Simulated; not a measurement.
# Br_S in Al2HgS4 (I-4), charge −1, part 2 of 2

How does the lattice of Al2HgS4 (I-4) respond to Br_S at charge −1, and which states lie at the filling edge? The model is a cell of 56 host atoms with 1 S taken out and 1 Br put in.

Plane-wave PAW DFT, PBEsol; relaxation and single points of a defect supercell at fixed charge in a uniform background.

So far: Set-up; Relaxing the atoms, PBEsol.

## 3. Levels and charges at this geometry

Level of this step: plane-wave PAW DFT, PBEsol; single point of a charged defect supercell on the structure relaxed with PBEsol.

This run also reports how far each state near the gap is spread.

qm1.point/input.yaml reads:

```yaml
crystal:
  checkpoint: "../qm1.relax.run"
  host: checkpoint
total_charge: -1
basis:
  ecutwfc: 420
  xc_grid: 2
hamiltonian:
  xc: pbesol
kpoints:
  mp_grid: { grid: [1, 1, 1] }
scf:
  occupations: { method: fixed }
  max_iter: 60
output:
  forces: true
  eigenvalues: true
  charged_corrections:
    epsilon: [6.12, 6.12, 5.71]
    static_epsilon: [10.48, 10.48, 9.47]
    defect_position: [0.572681, 0.29873, 0.506774]
  eigenstates: { localisation: true }
  populations: true
  band_densities: [{ bands: [v1, v1] }, { bands: [c1, c1] }]
  write_density: true
  write_potential: true
  volumetric_format: npy
  elf: true
checkpoint:
  read: "../qm1.relax.run"
  write: "../qm1.point.run"
  compress: false
  write_wavefunctions: false
  write_every: 100000
```

Run with:

```sh
$ dft run input.yaml --threads 4 --pin off --max-ram 6594MiB --backend cpu --events-out ev --progress --plain --runs-dir out
```

Numbers of over 12 decimals in the logs are rounded to 6 here.

The log of the run:

```text
[...]
crystal.checkpoint: the structure is that of <dir>, a `relax` run, at its step 9: its result, under pbesol at a charge of -1 e; 56 atoms read, 0 with a starting moment; crystal.structure_sha256 for this input is
[...]
Crystal: 56 atoms, lattice volume = 1238.615 Å³
Basis set: ecut = 420 eV, 24211 PW (Γ), exchange–correlation on 180×180×180 points (8 copies of the dense FFT grid, shifted against one another)
Bands: 257, of which v1, the nominal top of the filled ones, is band 201 counted from 1 (200 counted from 0)
Symmetry: 1 space group operations
[...]
k-points: 1
[...]
Stability of the state it starts from, as read at its close in the unpolarized treatment: not read negative (Ritz values of 1 − χ₀K, real part plus size of imaginary part, from 1.1 to 1.4, by its mixing steps under no symmetry)
[...]
SCF iter   1: F=—  HF=-147942.874406 eV  |F-HF|=—  |Δ(HF+E_count)|=         —  Δρ=1.85e-6  dr2=7.68e-8  ethr=6.04e-11  ⟨swp⟩=3.0  Hψ=624  notcnv=0
[...]
SCF iter   2: F=-147942.874406 eV  HF=-147942.874406 eV  |F-HF|=1.08e-8  |Δ(HF+E_count)|=   3.87e-9  Δρ=9.10e-7  dr2=1.97e-8  ethr=1.91e-11  ⟨swp⟩=8.0  Hψ=1372  notcnv=0
SCF 1 converged in 2 iterations: F = -147942.874406 eV  dr2 = 1.97e-8
[...]
SCF converged after 2 iterations
Free energy (F): -147942.874406 eV
[...]
Internal energy: -147942.874406 eV  (E = F + TS)
E sigma→0 (E₀):  -147942.874406 eV
Fermi energy:    7.091536 eV
[...]
--- Forces (eV/Å), atoms counted from 1 ---
  atom   1  Al     0.00575259     0.00635245     0.00537498
  atom   2  Al    -0.00185361     0.00411331     0.00518856
  [... 3 atoms left out ...]
  atom   6  S     -0.00019117    -0.00141260    -0.00350076
  [... 7 atoms left out ...]
  atom  14  S      0.00399096    -0.00109578    -0.00210522
  [... 6 atoms left out ...]
  atom  21  S     -0.00385588     0.00127012     0.00163167
  [... 11 atoms left out ...]
  atom  33  S     -0.00346137     0.00163069    -0.00215793
  [... 2 atoms left out ...]
  atom  36  Al    -0.00382055    -0.00026922    -0.00146939
  atom  37  Al     0.00242966    -0.00267500     0.00190081
  [... 1 atom left out ...]
  atom  39  Br     0.00014300     0.00463179    -0.00138316
  [... 1 atom left out ...]
  atom  41  S     -0.00861110    -0.00277681     0.00196386
  atom  42  S      0.00057146     0.00253603    -0.00046940
  [... 9 atoms left out ...]
  atom  52  Hg    -0.00836528    -0.00265496     0.00175182
  [... 4 atoms left out ...]
  max |Σ_I F_I| component: 6.30e-6 eV/Å
[...]
F Makov-Payne    = n/a  (the rows are of the electrons' constant alone; dft place-levels tells what screens the charge)
[...]
--- Band table (eV) ---
[...]
--- Löwdin populations: 56 sites ---
  site symbol       q [e]
     0     Al      2.4845
     1     Al      2.4669
  [... 3 atoms left out ...]
     5      S      6.4624
  [... 7 atoms left out ...]
    13      S      6.4401
  [... 6 atoms left out ...]
    20      S      6.4639
  [... 11 atoms left out ...]
    32      S      6.4412
  [... 2 atoms left out ...]
    35     Al      2.4866
    36     Al      2.4809
  [... 1 atom left out ...]
    38     Br      7.0550
  [... 1 atom left out ...]
    40      S      6.4456
    41      S      6.4434
  [... 9 atoms left out ...]
    51     Hg     18.9974
  [... 4 atoms left out ...]
  spilling = 0.009668 (of n_electrons = 402.000000)
--- Band densities, each state counted as filled ---
  window                                       electrons  max residual (eV)  cut levels
  bands: [v1, v1]                               2.000000             3.5e-9           0
  bands: [c1, c1]                               2.000000             2.6e-5           0
```

Wall time 3 s (4 threads of AMD EPYC 9R45, shared host); peak memory 1.5 GiB.

From eigenstates.tsv, first k-point; energies on the run's zero. The participation number counts the atoms that a state is spread over, of 56; bands count from 0.

| spin | band | energy (eV) | occupation | participation | largest share on | share |
| --- | --- | --- | --- | --- | --- | --- |
| both | 195 | 4.879 | 2.00 | 29.3 | S11 | 0.08 |
| both | 196 | 4.918 | 2.00 | 27.0 | S25 | 0.10 |
| both | 197 | 4.936 | 2.00 | 29.8 | S56 | 0.08 |
| both | 198 | 4.968 | 2.00 | 39.3 | S48 | 0.05 |
| both | 199 | 4.981 | 2.00 | 40.7 | S25 | 0.04 |
| both | 200 | 7.091 | 2.00 | 42.2 | Hg52 | 0.05 |
| both | 201 | 7.575 | 0.00 | 29.6 | Hg52 | 0.09 |
| both | 202 | 7.632 | 0.00 | 32.3 | Hg45 | 0.08 |
| both | 203 | 7.829 | 0.00 | 37.2 | Hg38 | 0.06 |
| both | 204 | 8.317 | 0.00 | 44.3 | Hg52 | 0.06 |
| both | 205 | 8.585 | 0.00 | 52.3 | Al30 | 0.03 |

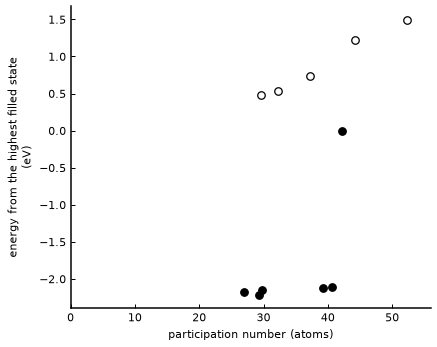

States next to the filling edge at the first k-point: energy against spread. Filled marks are occupied, open marks empty.

Under PBEsol at the zone centre alone, the highest filled state is spread over 42 of 56 atoms, and the lowest empty one, 0.48 eV above it, is spread over 30 of 56 atoms.

Valence electrons by atom (Löwdin), nearest atoms first, with the excess over far atoms of the same element, which can also hold differences between inequivalent host sites (the log counts sites from 0):

| atom | distance from the centre (Å) | electrons | excess |
| --- | --- | --- | --- |
| Br39 | 0.09 | 7.055 | - |
| Al36 | 2.47 | 2.487 | 0.004 |
| Al37 | 2.49 | 2.481 | -0.002 |
| Hg52 | 3.13 | 18.997 | 0.080 |
| S33 | 3.57 | 6.441 | -0.010 |
| S6 | 3.58 | 6.462 | 0.011 |
| S41 | 3.58 | 6.446 | -0.006 |
| S21 | 3.60 | 6.464 | 0.012 |

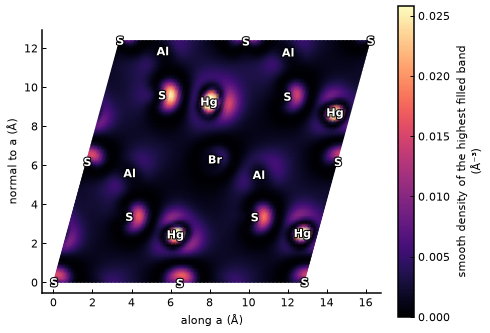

Smooth density of the highest filled band in the ab plane at fractional z = 0.501, through the centre, with atoms of S and Al and Hg and Br within 0.45 Å of it.

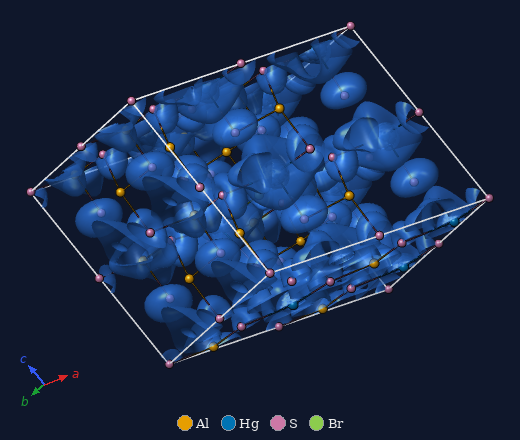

Surface of smooth density of the highest filled band = 0.002 Å⁻³, which holds about 70 % of the integral of its size. Bonds to atoms that aren't drawn are left out.

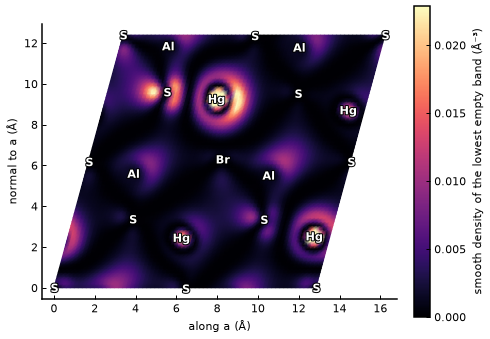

Smooth density of the lowest empty band in the ab plane at fractional z = 0.501, through the centre, with atoms of S and Al and Hg and Br within 0.45 Å of it.

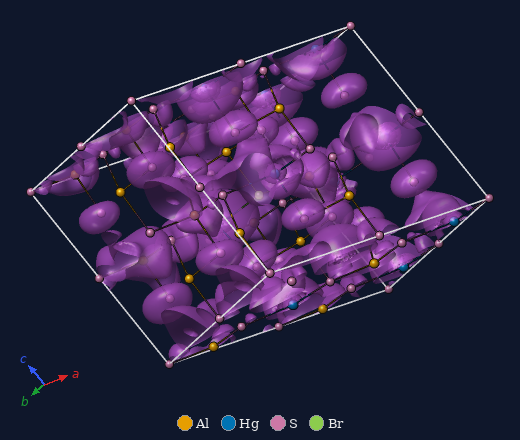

Surface of smooth density of the lowest empty band = 0.0027 Å⁻³, which holds about 70 % of the integral of its size. Bonds to atoms that aren't drawn are left out.

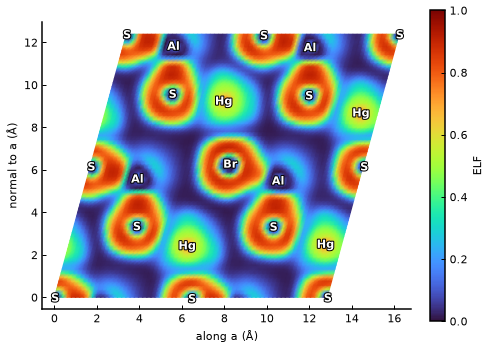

ELF in the ab plane at fractional z = 0.501, through the centre, with atoms of S and Al and Hg and Br within 0.45 Å of it. It is the smooth field of the valence electrons, not physical close to the nuclei.

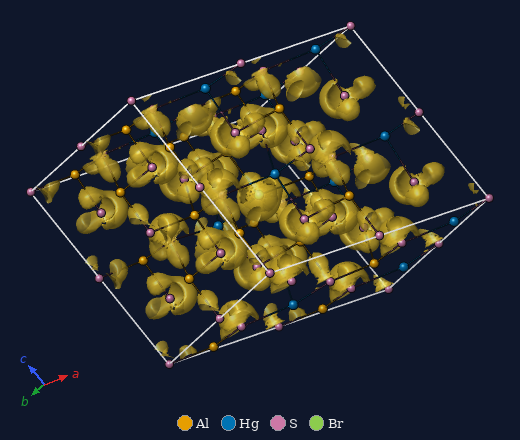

Surface of ELF = 0.85. Bonds to atoms that aren't drawn are left out.

From the caveats of place-levels on the PBEsol run of this state at the zone centre alone, each cut to its opening words:

- charge −1: how wide its charge is, is not read beside other atoms or cores, and a band state would take no correction
- charge −1: its only k-point is the zone centre, where a defect's energies can be off by tenths of an eV or more
- charge −1: its displacements don't fall off away from the defect: farther atoms stand 0.035 Å off the host's places

## 4. Results

```json
{"charge": "−1", "total moment": "none, the run has no spin polarisation", "energy gained in the first finished relaxation of this state as set up": "1.25 eV, from the randomly displaced start", "largest displacement from the ideal sites": "0.61 Å", "neighbours of Br39": "Al 2.48, Al 2.48, Hg 3.06, S 3.61, S 3.62, S 3.62, S 3.63, S 3.68 Å", "move of Br39 off its site": "0.09 Å", "highest filled state at the first k-point": "spread over 42 of 56 atoms", "lowest empty state at the first k-point": "0.48 eV above it, spread over 30 of 56 atoms"}
```

In words: At charge −1 the cell relaxes by 1.25 eV from its start (a figure that depends in part on that start) in its first finished relaxation; after the last one (PBEsol) atoms stand up to 0.61 Å from the ideal sites; at the first k-point the highest filled state is spread over 42 of 56 atoms and the lowest empty one lies 0.48 eV above it. place-levels (PBEsol) holds charge −1 at 0 μB, and puts (0/−1) at 2.15 eV above the valence top, with a gap of 2.14 eV. The energy fell by 1.250 eV from the randomly displaced start; against the sites as typed, Hg52 ends farthest off, by 0.61 Å, once the mean shift is taken out. Limits: sampling at the zone centre alone can move energies of charged and open-shell states by tenths of an eV or more in cells of this size; PBEsol makes the gap too small and tends to spread out bound carriers; spin–orbit coupling, which can matter with heavy atoms, is left out.

[Logs are printed without paths, hosts, clocks, repeated set-up lines and the standing remarks that a program may print on its own settings, such as how far it seeks lower states.]

[Hosts, paths, dates, database ids (printed as entryN), source tags and the programs' standing remarks are cut or masked in the printed files.]

[A defect's name tells the site on which it was built; relaxed atoms can leave that site.]

[For some hosts the program warned that the k-mesh of the response run may be too coarse for force constants and the static dielectric constant; such warnings are not shown here.]
